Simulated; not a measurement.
**V_Si-H (+1) in a 72-atom cell of SiO2 (P3_121)**

How does the lattice of SiO2 (P3_121) respond to V_Si-H at charge +1, and which states lie at the filling edge? The model is a cell of 72 host atoms with 1 Si taken out and 1 H put in.

Calculated with an electronic-structure code; plane-wave PAW DFT, r2SCAN and PBEsol; relaxation and single points of a defect supercell at fixed charge in a uniform background.

### Step 1. Starting point

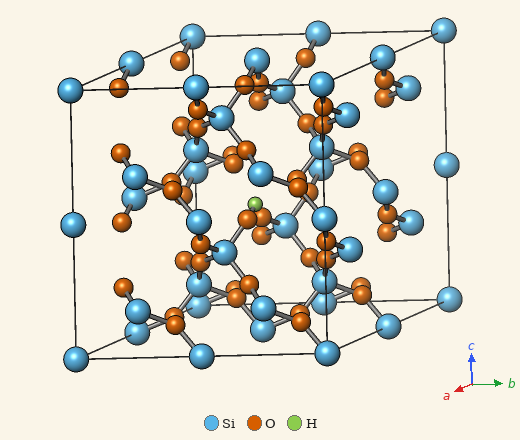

The cell as given, slightly off an axis (silicon blue, oxygen orange, hydrogen green). Bonds to atoms that aren't drawn are left out. Some periodic images of atoms are drawn too.

The cell holds 72 atoms: 23 Si, 48 O and 1 H. Cell: a = 9.842 Å, b = 9.842 Å, c = 10.833 Å, α = 90.0°, β = 90.0°, γ = 120.0°. It derives from SiO2 (space group P3_121). Nearest the centre at fractional (0.266, 0.266, 0.500): H72 at 0.61 Å, O9 at 1.61 Å, O13 at 1.61 Å, O15 at 1.62 Å, O4 at 1.62 Å, Si29 at 3.06 Å, Si37 at 3.06 Å, Si11 at 3.06 Å. The cell carries charge +1.

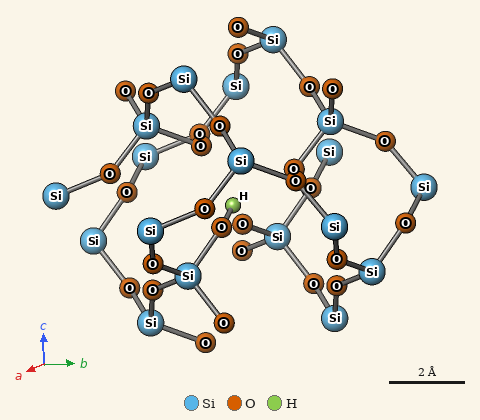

The atoms within 5 Å of the centre.

Structure file:

```xyz
72
Lattice="9.8422 0.0000 0.0000 -4.9211 8.5236 0.0000 0.0000 0.0000 10.8331" Properties=species:S:1:pos:R:3 pbc="T T T"
Si    1.3066    2.2631    0.0000
Si   -1.1539    1.9987    3.6110
Si    2.3079    0.0000    1.8055
O     0.3072    1.7610    4.2497
O     0.7818    3.6474    0.6387
O    -1.0891    3.1152    2.4442
O     1.3715    1.1466    1.1668
O     3.2424    0.6144    2.9723
O     2.7678    2.5008    4.7778
Si   -1.1539    1.9987    9.0276
Si    2.3079    0.0000    7.2220
O     0.3072    1.7610    9.6663
O     0.7818    3.6474    6.0552
O    -1.0891    3.1152    7.8608
O     1.3715    1.1466    6.5833
O     3.2424    0.6144    8.3889
O     2.7678    2.5008   10.1944
Si   -1.1539    6.5249    0.0000
Si   -3.6145    6.2605    3.6110
Si   -0.1527    4.2618    1.8055
O    -2.1533    6.0228    4.2497
O    -1.6787    7.9092    0.6387
O    -3.5496    7.3770    2.4442
O    -1.0891    5.4084    1.1668
O     0.7818    4.8762    2.9723
O     0.3072    6.7626    4.7778
Si   -1.1539    6.5249    5.4165
Si   -3.6145    6.2605    9.0276
Si   -0.1527    4.2618    7.2220
O    -2.1533    6.0228    9.6663
O    -1.6787    7.9092    6.0552
O    -3.5496    7.3770    7.8608
O    -1.0891    5.4084    6.5833
O     0.7818    4.8762    8.3889
O     0.3072    6.7626   10.1944
Si    6.2277    2.2631    0.0000
Si    3.7672    1.9987    3.6110
Si    7.2290    0.0000    1.8055
O     5.2283    1.7610    4.2497
O     5.7029    3.6474    0.6387
O     3.8320    3.1152    2.4442
O     6.2926    1.1466    1.1668
O     8.1635    0.6144    2.9723
O     7.6889    2.5008    4.7778
Si    6.2277    2.2631    5.4165
Si    3.7672    1.9987    9.0276
Si    7.2290    0.0000    7.2220
O     5.2283    1.7610    9.6663
O     5.7029    3.6474    6.0552
O     3.8320    3.1152    7.8608
O     6.2926    1.1466    6.5833
O     8.1635    0.6144    8.3889
O     7.6889    2.5008   10.1944
Si    3.7672    6.5249    0.0000
Si    1.3066    6.2605    3.6110
Si    4.7684    4.2618    1.8055
O     2.7678    6.0228    4.2497
O     3.2424    7.9092    0.6387
O     1.3715    7.3770    2.4442
O     3.8320    5.4084    1.1668
O     5.7029    4.8762    2.9723
O     5.2283    6.7626    4.7778
Si    3.7672    6.5249    5.4165
Si    1.3066    6.2605    9.0276
Si    4.7684    4.2618    7.2220
O     2.7678    6.0228    9.6663
O     3.2424    7.9092    6.0552
O     1.3715    7.3770    7.8608
O     3.8320    5.4084    6.5833
O     5.7029    4.8762    8.3889
O     5.2283    6.7626   10.1944
H     1.8617    2.3532    5.1734
```

Screening for the image-charge correction: ε∞ = (2.49, 2.49, 2.52), ε0 = (4.64, 4.64, 4.86), computed on the host (DFPT, PBEsol, on the r2SCAN cell), and a cell off the functional's own equilibrium shifts the ionic part.

The cell's shortest repeat is 9.8 Å.

The run is spin-polarised, with the moment locked to 2 μB.

### Step 2. Geometry, r2SCAN

Each atom starts 0.05 Å or so off its site in a random direction. Forces are taken at one point at (¼, ¼, ¼). The cell holds 1 electron fewer than the neutral one, with a uniform background that keeps it neutral on the whole. The moment is locked at 2 μB to get this spin state; other moments, where tried, are runs of their own.

File qp1_M2.relax/input.yaml:

```yaml
crystal:
  lattice:
    - [4.92110207, 0.0, 0.0]
    - [-2.46055103, 4.2617994, 0.0]
    - [0.0, 0.0, 5.41653476]
  atoms:
    - { symbol: Si, position: [0.53102872, 0.53102872, 0.0] }
    - { symbol: Si, position: [0.0, 0.46897128, 0.66666667] }
    - { symbol: Si, position: [0.46897128, 0.0, 0.33333333] }
    - { symbol: O, position: [0.26903805, 0.413213, 0.78458424] }
    - { symbol: O, position: [0.586787, 0.85582505, 0.11791757] }
    - { symbol: O, position: [0.14417495, 0.73096195, 0.4512509] }
    - { symbol: O, position: [0.413213, 0.26903805, 0.21541576] }
    - { symbol: O, position: [0.73096195, 0.14417495, 0.5487491] }
    - { symbol: O, position: [0.85582505, 0.586787, 0.88208243] }
  supercell: [2, 2, 2]
  defects:
    - { vacancy: 9 }
    - { interstitial: { symbol: H, position: [0.327192, 0.276084, 0.477557] } }
total_charge: 1
basis:
  ecutwfc: 500
  xc_grid: 2
hamiltonian:
  xc: r2scan
  pseudopotentials: { kind: paw, paw: { folder: soft_1 } }
kpoints:
  mp_grid: { grid: [1, 1, 1], shift: [0.25, 0.25, 0.25] }
magnetization:
  spin_polarized: true
  initial_magnetization: 2
  spin_locking: { lock_magnetization: hard }
scf:
  occupations: { method: fixed }
  max_iter: 100
output:
  forces: true
  charged_corrections:
    epsilon: [2.49, 2.49, 2.52]
    static_epsilon: [4.64, 4.64, 4.86]
    defect_position: [0.265514, 0.265514, 0.5]
relax:
  f_tol: 0.02
  max_steps: 80
  random_displacement: { amplitude: 0.05, seed: 6452 }
checkpoint:
  write: "../qp1_M2.relax.run"
  compress: false
  write_wavefunctions: true
  write_every: 100000
```

The run is started by

```sh
> dft run input.yaml --threads 4 --pin off --max-ram 15073MiB --backend cpu --events-out ev --progress --plain --runs-dir out
```

Numbers of over 12 decimals in the logs are rounded to 6 here.

What it wrote:

```text
[... repeated set-up lines and file paths are left out, and long positions are rounded to six places ...]
Warning: This run holds its total moment fixed (magnetization.spin_locking.lock_magnetization: hard) and mixes its density by anderson or broyden (scf.mixing.algorithm, typed or taken by auto). [...]
Engine: dft, aarch64-unknown-linux-gnu
Pseudopotentials: kind: paw
Pseudopotential: Si, paw, valence charge 4, recommended cutoff 500 eV (meta_gga), soft_1/Si.paw
Pseudopotential: O, paw, valence charge 6, recommended cutoff 500 eV (meta_gga), soft_1/O.paw
Pseudopotential: H, paw, valence charge 1, recommended cutoff 500 eV (meta_gga), soft_1/H.paw
Functional definition: r2SCAN
  parameter k0 = 0.174
  parameter k1 = 0.065
  parameter a1 = 4.9479
  exchange = r2scan_x(k0 = k0, k1 = k1, a1 = a1)
  correlation = r2scan_c
Crystal: 72 atoms, lattice volume = 908.797 Å³
Basis set: ecut = 500 eV, 23025 PW (Γ), exchange–correlation on 144×144×160 points (8 copies of the dense FFT grid, shifted against one another)
Bands: 263, of which v1, the nominal top of the filled ones, is band 190 counted from 1 (189 counted from 0)
Symmetry: 1 space group operations
k-points: 1
Non-local potential: Si, projectors of the file, l = 0: 2, l = 1: 2, l = 2: 1
Non-local potential: O, projectors of the file, l = 0: 2, l = 1: 2, l = 2: 1
Non-local potential: H, projectors of the file, l = 0: 2, l = 1: 1
PAW form: soft (Blöchl's): semilocal exchange-correlation on the pseudo side does not see the compensation charge
PAW frozen core: Si, regenerated for the run's functional (the file was generated under x = pbe(κ = 0.804, μ = 0.219515), c = pbe(β = 0.066725))
PAW frozen core: O, regenerated for the run's functional (the file was generated under x = pbe(κ = 0.804, μ = 0.219515), c = pbe(β = 0.066725))
PAW one-centre angular grid: Si, 302 points (default); XC on 160 Gauss nodes
PAW one-centre angular grid: O, 302 points (default); XC on 160 Gauss nodes
PAW one-centre angular grid: H, 302 points (default); XC on 160 Gauss nodes
Initial density: superposition of atomic densities (chi_scale 0.1, normalization cell, long waves kept (reshape's long-wave potential 0.27 eV rms))
Starting moments: Σ|m| = 2 μB on 72 of 72 sites
Initial wavefunctions: pseudopotential atomic-orbital guess
Functional: x = r2scan, c = r2scan; τ floored in thin density (d = 2e-4 eV/Å³)
SCF iter   1: F=—  HF=-42116.436689 eV  |F-HF|=—  |Δ(HF+E_count)|=         —  Δρ=7.18e-2 (↑6.77e-2 ↓7.18e-2)  dr2=1.60e2  dr2_τ=4.26e0  dr2_m=1.35e0  M=2.000 μB ∫|m|=2.097 μB  β_m=1.20  ethr=3.10e-3  ⟨swp⟩=5.0  Hψ=1716  notcnv=0  defer=139
preconditioner: auto → Resta (q_TF=auto, 2.359 Å⁻¹)  ε∞=2.6  [insulator: Δε(μ)=0.102 eV  Ē_g=18.978 eV  n_scr=212 (ndim 8)  ℏωp=24.0 eV  f_vac=0.007  ε∞_Penn≈2.6]
spin=Collinear: Resta preconditioning applied to the charge; magnetization (m = ρ↑ − ρ↓) channel mixes plain (no charge-response kernel on spin).
SCF iter   2: F=—  HF=-42087.647652 eV  |F-HF|=—  |Δ(HF+E_count)|=    2.88e1  Δρ=4.42e-2 (↑3.73e-2 ↓4.42e-2)  dr2=6.37e1  dr2_τ=9.65e-1  dr2_m=8.10e-1  M=2.000 μB ∫|m|=2.529 μB  β_m=1.20  ethr=3.10e-3  ⟨swp⟩=3.0  Hψ=934  notcnv=0  defer=142  κ⁻¹=1.0e0(r=1)
SCF iter   3: F=—  HF=-42085.688317 eV  |F-HF|=—  |Δ(HF+E_count)|=    1.96e0  Δρ=4.36e-2 (↑2.68e-2 ↓4.36e-2)  dr2=4.51e1  dr2_τ=1.00e0  dr2_m=2.07e0  M=2.000 μB ∫|m|=2.321 μB  β_m=1.20  ethr=3.10e-3  ⟨swp⟩=3.5  Hψ=988  notcnv=0  defer=141  κ⁻¹=2.7e-1(r=2)
SCF iter   4: F=—  HF=-42084.802286 eV  |F-HF|=—  |Δ(HF+E_count)|=   8.86e-1  Δρ=2.53e-2 (↑2.18e-2 ↓2.53e-2)  dr2=2.32e1  dr2_τ=2.55e-1  dr2_m=1.93e-1  M=2.000 μB ∫|m|=2.351 μB  β_m=1.20  ethr=3.10e-3  ⟨swp⟩=2.5  Hψ=818  notcnv=0  defer=141  κ⁻¹=8.1e-2(r=3)
SCF iter   5: F=—  HF=-42083.889552 eV  |F-HF|=—  |Δ(HF+E_count)|=   9.13e-1  Δρ=2.28e-2 (↑1.85e-2 ↓2.28e-2)  dr2=1.26e1  dr2_τ=1.76e-1  dr2_m=6.84e-1  M=2.000 μB ∫|m|=3.593 μB  β_m=1.20  ethr=3.10e-3  ⟨swp⟩=1.5  Hψ=544  notcnv=0  defer=139  κ⁻¹=1.4e-2(r=4)
SCF iter   6: F=—  HF=-42083.604685 eV  |F-HF|=—  |Δ(HF+E_count)|=   2.85e-1  Δρ=1.69e-2 (↑1.56e-2 ↓1.69e-2)  dr2=7.01e0  dr2_τ=1.14e-1  dr2_m=3.61e-1  M=2.000 μB ∫|m|=3.791 μB  β_m=1.20  ethr=3.10e-3  ⟨swp⟩=2.0  Hψ=536  notcnv=0  defer=139  κ⁻¹=4.8e-3(r=5)
SCF iter   7: F=—  HF=-42084.466287 eV  |F-HF|=—  |Δ(HF+E_count)|=   8.62e-1  Δρ=3.24e-2 (↑1.64e-2 ↓3.24e-2)  dr2=2.24e1  dr2_τ=3.30e-1  dr2_m=1.90e0  M=2.000 μB ∫|m|=3.176 μB  β_m=1.20  ethr=1.85e-3  ⟨swp⟩=3.0  Hψ=869  notcnv=0  defer=142  κ⁻¹=3.1e-3(r=6)
SCF iter   8: F=—  HF=-42084.243812 eV  |F-HF|=—  |Δ(HF+E_count)|=   2.22e-1  Δρ=1.80e-2 (↑1.29e-2 ↓1.80e-2)  dr2=7.38e0  dr2_τ=1.15e-1  dr2_m=6.39e-1  M=2.000 μB ∫|m|=3.504 μB  β_m=1.20  ethr=1.85e-3  ⟨swp⟩=2.0  Hψ=615  notcnv=0  defer=141  κ⁻¹=2.6e-3(r=7)
SCF iter   9: F=—  HF=-42084.316560 eV  |F-HF|=—  |Δ(HF+E_count)|=   7.27e-2  Δρ=1.30e-2 (↑1.05e-2 ↓1.30e-2)  dr2=4.12e0  dr2_τ=5.10e-2  dr2_m=3.10e-1  M=2.000 μB ∫|m|=3.748 μB  β_m=1.20  ethr=1.85e-3  ⟨swp⟩=2.0  Hψ=467  notcnv=0  defer=139  κ⁻¹=1.2e-3(r=8)
SCF iter  10: F=—  HF=-42084.498841 eV  |F-HF|=—  |Δ(HF+E_count)|=   1.82e-1  Δρ=1.04e-2 (↑8.27e-3 ↓1.04e-2)  dr2=2.81e0  dr2_τ=2.97e-2  dr2_m=1.09e-1  M=2.000 μB ∫|m|=3.687 μB  β_m=1.20  ethr=1.08e-3  ⟨swp⟩=2.5  Hψ=683  notcnv=0  defer=142  κ⁻¹=1.4e-3(r=8)
SCF iter  11: F=—  HF=-42084.555220 eV  |F-HF|=—  |Δ(HF+E_count)|=   5.64e-2  Δρ=8.87e-3 (↑4.99e-3 ↓8.87e-3)  dr2=1.32e0  dr2_τ=1.97e-2  dr2_m=1.08e-1  M=2.000 μB ∫|m|=3.741 μB  β_m=1.20  ethr=7.40e-4  ⟨swp⟩=2.5  Hψ=615  notcnv=0  defer=142  κ⁻¹=1.7e-3(r=8)
SCF iter  12: F=—  HF=-42084.539286 eV  |F-HF|=—  |Δ(HF+E_count)|=   1.59e-2  Δρ=5.35e-3 (↑3.27e-3 ↓5.35e-3)  dr2=6.10e-1  dr2_τ=7.87e-3  dr2_m=2.65e-2  M=2.000 μB ∫|m|=3.778 μB  β_m=1.20  ethr=3.46e-4  ⟨swp⟩=2.5  Hψ=757  notcnv=0  defer=142  κ⁻¹=1.8e-3(r=8)
SCF iter  13: F=—  HF=-42084.643075 eV  |F-HF|=—  |Δ(HF+E_count)|=   1.04e-1  Δρ=4.53e-3 (↑4.38e-3 ↓4.53e-3)  dr2=5.13e-1  dr2_τ=7.34e-3  dr2_m=6.55e-2  M=2.000 μB ∫|m|=3.726 μB  β_m=1.20  ethr=1.61e-4  ⟨swp⟩=2.5  Hψ=617  notcnv=0  defer=141  κ⁻¹=1.1e-3(r=8)
SCF iter  14: F=—  HF=-42084.677273 eV  |F-HF|=—  |Δ(HF+E_count)|=   3.42e-2  Δρ=2.87e-3 (↑2.45e-3 ↓2.87e-3)  dr2=1.77e-1  dr2_τ=1.89e-3  dr2_m=1.48e-2  M=2.000 μB ∫|m|=3.701 μB  β_m=1.20  ethr=1.35e-4  ⟨swp⟩=2.0  Hψ=789  notcnv=0  defer=142  κ⁻¹=7.0e-4(r=8)
SCF iter  15: F=—  HF=-42084.692655 eV  |F-HF|=—  |Δ(HF+E_count)|=   1.54e-2  Δρ=2.44e-3 (↑1.33e-3 ↓2.44e-3)  dr2=6.89e-2  dr2_τ=7.37e-4  dr2_m=5.35e-3  M=2.000 μB ∫|m|=3.711 μB  β_m=1.20  ethr=4.65e-5  ⟨swp⟩=3.0  Hψ=741  notcnv=0  defer=142  κ⁻¹=1.2e-3(r=8)
[...]
SCF iter   9: F=—  HF=-42087.967501 eV  |F-HF|=—  |Δ(HF+E_count)|=   3.61e-6  Δρ=2.06e-5 (↑1.41e-5 ↓2.06e-5)  dr2=5.02e-6  dr2_τ=6.20e-8  dr2_m=2.31e-7  M=2.000 μB ∫|m|=4.065 μB  β_m=1.20  ethr=2.61e-9  ⟨swp⟩=2.0  Hψ=693  notcnv=0  defer=137  κ⁻¹=4.6e-5(r=8)
SCF iter  10: F=—  HF=-42087.967504 eV  |F-HF|=—  |Δ(HF+E_count)|=   3.07e-6  Δρ=1.56e-5 (↑9.57e-6 ↓1.56e-5)  dr2=2.35e-6  dr2_τ=2.19e-8  dr2_m=1.08e-7  M=2.000 μB ∫|m|=4.065 μB  β_m=1.20  ethr=1.32e-9  ⟨swp⟩=2.0  Hψ=714  notcnv=0  defer=137  κ⁻¹=9.9e-6(r=8)
SCF iter  11: F=—  HF=-42087.967506 eV  |F-HF|=—  |Δ(HF+E_count)|=   1.84e-6  Δρ=1.27e-5 (↑7.80e-6 ↓1.27e-5)  dr2=1.50e-6  dr2_τ=1.07e-8  dr2_m=6.54e-8  M=2.000 μB ∫|m|=4.065 μB  β_m=1.20  ethr=6.19e-10  ⟨swp⟩=2.5  Hψ=713  notcnv=0  defer=138  κ⁻¹=7.8e-6(r=8)
SCF iter  12: F=—  HF=-42087.967507 eV  |F-HF|=—  |Δ(HF+E_count)|=   1.33e-6  Δρ=9.60e-6 (↑6.11e-6 ↓9.60e-6)  dr2=8.61e-7  dr2_τ=6.83e-9  dr2_m=4.40e-8  M=2.000 μB ∫|m|=4.065 μB  β_m=1.20  ethr=3.96e-10  ⟨swp⟩=2.0  Hψ=718  notcnv=0  defer=138  κ⁻¹=6.0e-6(r=8)
SCF iter  13: F=—  HF=-42087.967508 eV  |F-HF|=—  |Δ(HF+E_count)|=   1.16e-6  Δρ=5.90e-6 (↑3.80e-6 ↓5.90e-6)  dr2=3.64e-7  dr2_τ=4.36e-9  dr2_m=1.54e-8  M=2.000 μB ∫|m|=4.065 μB  β_m=1.20  ethr=2.27e-10  ⟨swp⟩=3.0  Hψ=857  notcnv=0  defer=138  κ⁻¹=7.0e-6(r=8)
SCF iter  14: F=—  HF=-42087.967508 eV  |F-HF|=—  |Δ(HF+E_count)|=   3.59e-7  Δρ=4.12e-6 (↑3.01e-6 ↓4.12e-6)  dr2=1.91e-7  dr2_τ=2.99e-9  dr2_m=1.10e-8  M=2.000 μB ∫|m|=4.065 μB  β_m=1.20  ethr=9.58e-11  ⟨swp⟩=2.0  Hψ=723  notcnv=0  defer=138  κ⁻¹=1.3e-4(r=8)
SCF iter  15: F=-42087.967509 eV  HF=-42087.967509 eV  |F-HF|=4.76e-8  |Δ(HF+E_count)|=   2.72e-7  Δρ=2.63e-6 (↑1.58e-6 ↓2.63e-6)  dr2=7.23e-8  dr2_τ=7.36e-10  dr2_m=3.98e-9  M=2.000 μB ∫|m|=4.065 μB  ethr=2.63e-11  ⟨swp⟩=5.0  Hψ=1646  notcnv=0
SCF 15 converged in 15 iterations: F = -42087.967509 eV  dr2 = 7.23e-8
relax step  15: F+E_penalty+E_count = -42087.96750882 eV  Δ(F+E_penalty+E_count) = -6.701e-4 eV  max|allowed force component| = 1.607e-2 eV/Å  Δτ_max = 0.0117 Å  (15 SCF iters, accepted)
NSCF: frozen V_eff on 1 k-points
the band table was solved once a step of the walk had ended and its energy, with any forces and stress, was formed, with the checks that follow a solve (2878 applications of the Hamiltonian). They found nothing against the state; [...]
iter 1 solved again at ethr=1.90e-11 eV; its pass at ethr=3.10e-3 eV (dr2=7.22e-8 eV) is discarded
SCF iter   1: F=—  HF=-42087.967509 eV  |F-HF|=—  |Δ(HF+E_count)|=         —  Δρ=2.63e-6 (↑1.58e-6 ↓2.63e-6)  dr2=7.23e-8  dr2_τ=7.36e-10  dr2_m=3.97e-9  M=2.000 μB ∫|m|=4.065 μB  β_m=1.20  ethr=1.90e-11  ⟨swp⟩=1.0  Hψ=1464  notcnv=0
SCF iter   2: F=-42087.967509 eV  HF=-42087.967509 eV  |F-HF|=4.11e-8  |Δ(HF+E_count)|=   2.85e-8  Δρ=2.35e-6 (↑1.33e-6 ↓2.35e-6)  dr2=5.35e-8  dr2_τ=3.56e-10  dr2_m=2.71e-9  M=2.000 μB ∫|m|=4.065 μB  ethr=1.90e-11  ⟨swp⟩=3.0  Hψ=1170  notcnv=0
SCF 16 converged in 2 iterations: F = -42087.967509 eV  dr2 = 5.35e-8
NSCF: frozen V_eff on 1 k-points
the band table was solved once a step of the walk had ended and its energy, with any forces and stress, was formed, with the checks that follow a solve (1850 applications of the Hamiltonian). They found nothing against the state; [...]
SCF converged after 2 iterations
Stability not checked: this state was not tested for a lower state beside it, because the mixer in use, unlike msr1, does not test its closes by its own steps (another_mixer; see scf.mixing.algorithm and scf.lower_state_search)
Magnetization: 2.0000 μB (191.0000 up, 189.0000 down)
Absolute magnetization: 4.0727 μB (∫|ρ↑−ρ↓|, with the PAW one-centre terms)
Spin contamination: 1.0145 ħ² per cell (⟨S²⟩ above its minimum at these occupations)
Per-site moments (μB) at R_I (Å): [(0.000144142, 0.664102), (-0.00241666, 0.663137), (0.000285516, 0.664048), [... 69 left out ...]
Free energy (F): -42087.967509 eV
Harris-Foulkes:  -42087.967509 eV  (|F-HF|=4.11e-8)
Internal energy: -42087.967509 eV  (E = F + TS)
E sigma→0 (E₀):  -42087.967509 eV
Fermi energy:    1.816002 (↑ 1.763787, ↓ 1.816002) eV
--- Per-component energies (eV) ---
  E_band       = -2017.076487
  E_kinetic    = 9327.342938
  E_local      = -23375.281404  (includes V_loc(G=0)·N_el)
  E_nonlocal   = 2970.990106
  E_hartree    = 8544.658406
  E_xc         = -4658.787836
  E_vxc        = -6157.588801  (∫ρ·V_xc dr)
  E_paw        = -19878.687205  (= ΣΔE_a)
  E_vpaw       = -2258.550516  (= ΣTr[D̂ρ^β])
  E_aug_tail   = 0.013526  (compensation charges beyond the density's cutoff)
  E_vtau       = 386.680544  (kinetic-family band-sum trace: ∫τ·v_τ [+ j·A + Jᵃ·Aᵃ] dr)
  E_ewald      = -15014.924904
  E_core_change = -3.291135  (= ΣΔE_core)
  E_smearing   = -0.000000  (= −TS)
  E_closure    = 0.000000  (closes the sum)
  E_deformation_potential = 11.607853  (in the stress; not in F)
  Σ components = -42087.967509   (vs F -42087.967509, Δ=0.00e0)
--- Forces (eV/Å), atoms counted from 1 ---
  atom   1  Si     0.00258160    -0.00079869     0.00108895
  atom   2  Si     0.00666578    -0.00157515    -0.00406713
  [... 1 atom left out ...]
  atom   4  O     -0.00389160    -0.00077087     0.00210553
  [... 4 atoms left out ...]
  atom   9  O      0.00298689    -0.00318356    -0.00506457
  [... 1 atom left out ...]
  atom  11  Si     0.00835985    -0.00139051     0.00136937
  [... 1 atom left out ...]
  atom  13  O      0.00441038    -0.00167711    -0.00451074
  [... 1 atom left out ...]
  atom  15  O     -0.00159560     0.00451076    -0.00182448
  [... 13 atoms left out ...]
  atom  29  Si    -0.01511445     0.00826599     0.00654514
  [... 7 atoms left out ...]
  atom  37  Si    -0.01609890     0.00854524     0.00839790
  [... 6 atoms left out ...]
  atom  44  O     -0.00393447     0.00502883     0.00015885
  [... 27 atoms left out ...]
  atom  72  H      0.00874409     0.00028109    -0.00117220
  max |Σ_I F_I| component: 5.73e-4 eV/Å
--- Charged-cell corrections in eV (Makov–Payne, q = +1.000 e, ε = [4.640, 4.640, 4.860]) ---
  F (periodic)     = -42087.967509  (uncorrected; the corrections below are reported, never added to it)
  E_corr1          = +0.447975  (monopole, q²α_M/2ε̄L, of the cell on which ε is isotropic)
  F Makov-Payne    = -42087.519534  (F + E_corr1; no measured alignment; for a localised charge, not one spread in a band: unchecked)
  no potential alignment in this run, which stands beside a crystal: run the host's input off dft write-host-input, and read the two finished runs by dft place-levels (neither reads a slab, a wire or a sheet, whose cell leaves a vacuum)
--- Band table (eV) ---
  k-point 0 ↑: bands = ["-18.4494", "-18.3618", "-18.2412", "-18.2060", [... 255 left out ...] "14.7163", "14.7685", "14.8393", "14.8878"]
  k-point 0 ↓: bands = ["-18.6604", "-18.3541", "-18.2517", "-18.1751", [... 255 left out ...] "14.7339", "14.7912", "14.8590", "14.9041"]
--- Relaxed structure (15 steps of the walk, 11 accepted, 0 SCFs on fresh bases) ---
  F+E_penalty+E_count = -42087.96750882 eV   max|allowed force component| = 1.607e-2 eV/Å
  atoms:
    - { symbol: Si, position: [0.265140, 0.265276, 0.001503] }
    - { symbol: Si, position: [-0.000323, 0.237512, 0.336655] }
    [... 1 atom left out ...]
    - { symbol: O, position: [0.133402, 0.206967, 0.405005] }
    [... 4 atoms left out ...]
    - { symbol: O, position: [0.436788, 0.304205, 0.432717] }
    [... 1 atom left out ...]
    - { symbol: Si, position: [0.236749, -0.002583, 0.669654] }
    [... 1 atom left out ...]
    - { symbol: O, position: [0.276828, 0.435676, 0.542382] }
    [... 1 atom left out ...]
    - { symbol: O, position: [0.227663, 0.154060, 0.623732] }
    [... 13 atoms left out ...]
    - { symbol: Si, position: [0.226694, 0.499492, 0.667751] }
    [... 7 atoms left out ...]
    - { symbol: Si, position: [0.501025, 0.226744, 0.328516] }
    [... 6 atoms left out ...]
    - { symbol: O, position: [0.924453, 0.295426, 0.441471] }
    [... 27 atoms left out ...]
    - { symbol: H, position: [0.325765, 0.280390, 0.428045] }
```

Run time: 12 min. Hardware: 4 threads of Arm Neoverse V2, shared host; peak memory 3.6 GiB; 48 min of CPU time.

[end of part 1 of 2]

[Logs are printed without paths, hosts, clocks, repeated set-up lines and the standing remarks that a program may print on its own settings, such as how far it seeks lower states.]

[Hosts, paths, dates, database ids (printed as entryN), source tags and the programs' standing remarks are cut or masked in the printed files.]

[A defect's name tells the site on which it was built; relaxed atoms can leave that site.]

[For some hosts the program warned that the k-mesh of the response run may be too coarse for force constants and the static dielectric constant; such warnings are not shown here.]
